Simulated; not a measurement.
Single-point calculation, with input and output: CH$_{7}$NSi$_{2}$

- system: CH$_{7}$NSi$_{2}$
- method: RKS r2SCAN0-D4/def2-TZVPP

The geometry comes from this level: PBE0-D4/def2-TZVP.

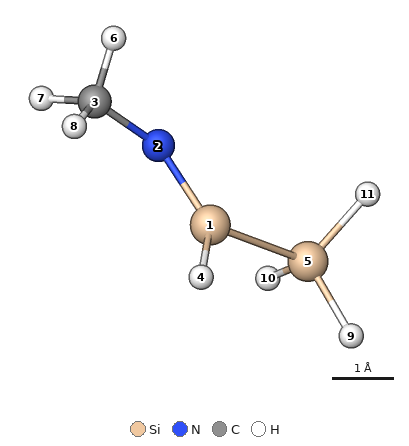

Figure 1. The structure (ball-and-stick view, seen at a tilt; atoms are numbered from 1 in the order of the input). Bond lengths as drawn: C–H 1.10 Å, C–N 1.42 Å, H–Si 1.48 to 1.50 Å, N–Si 1.59 Å and Si–Si 2.33 Å.

### Input
```yaml
crystal:
  periodic: [false, false, false]
  atoms:
    - {symbol: Si, position_ang: [-0.317325, -1.014068, 0.549931]}
    - {symbol: N, position_ang: [-0.045247, 0.533049, 0.795053]}
    - {symbol: C, position_ang: [-0.089725, 1.415586, 1.911550]}
    - {symbol: H, position_ang: [-0.736989, -2.001532, 1.599914]}
    - {symbol: Si, position_ang: [-0.031248, -1.774927, -1.631601]}
    - {symbol: H, position_ang: [0.889017, 1.890597, 2.051034]}
    - {symbol: H, position_ang: [-0.793150, 2.233363, 1.712787]}
    - {symbol: H, position_ang: [-0.376391, 0.951194, 2.865789]}
    - {symbol: H, position_ang: [-0.309120, -3.235427, -1.682479]}
    - {symbol: H, position_ang: [-0.971190, -1.065735, -2.536170]}
    - {symbol: H, position_ang: [1.365587, -1.525540, -2.068693]}
basis:
  gaussian: {orbitals: def2-TZVPP}
hamiltonian: {xc: {name: r2SCAN0}, dispersion: d4}
```

Run as:
```bash
dft run in.yaml --threads 4 --pin off --events-out ev --progress --plain --max-ram 9574MiB
```

### The program's output
```
Functional definition: r2SCAN0
  name "r2SCAN0"
  cite "Bursch, Neugebauer, Ehlert & Grimme, J. Chem. Phys. 156, 134105 (2022) doi:10.1063/5.0086040"
  cite "Furness, Kaplan, Ning, Perdew & Sun, J. Phys. Chem. Lett. 11, 8208 (2020) doi:10.1021/acs.jpclett.0c02405"
  cite "Furness, Kaplan, Ning, Perdew & Sun, J. Phys. Chem. Lett. 11, 9248 (2020) doi:10.1021/acs.jpclett.0c03077"
  parent r2scan
  parameter a = 0.25
  parameter k0 = 0.174
  parameter k1 = 0.065
  parameter a1 = 4.9479
  exchange = (1 - a)*r2scan_x(k0 = k0, k1 = k1, a1 = a1) + a*exact_x
  correlation = r2scan_c
1330 factors; their error is unknown
mean field evaluation 1: about -18382.6471 eV, gradient 6.7e1 eV
mean field evaluation 2: about -18311.1643 eV, gradient 1.5e2 eV
mean field evaluation 4: about -18392.6349 eV, gradient 1.0e1 eV
mean field evaluation 8: about -18392.8459 eV, gradient 5.3e-2 eV
mean field evaluation 16: about -18392.8741 eV, gradient 2.6e-5 eV
mean field -18392.87406848 eV, -675.9256548787 hartree, gradient 5.7e-6 eV, S^2 0.000000; 0 other end points of the search recorded, 0 dependent functions left out
reference -18392.87408057 eV, -675.9256553231 hartree; 24, 24 occupied and 220, 220 virtual orbitals, 1330 factors
Total energy: -18392.94184727 eV, -675.9281457034 hartree
```

### Summary

```tsv
quantity	value
outcome	converged
total energy	−18392.9418 eV
mean-field energy	−18392.8741 eV
dispersion energy	−0.0678 eV
SCF solution under orbital rotations	stable
hardware	4 threads of Intel Xeon @ 2.50GHz, 180 GiB of memory available, shared host
wall time	6 s (CPU time 20 s)
peak memory	0.62 GiB
```
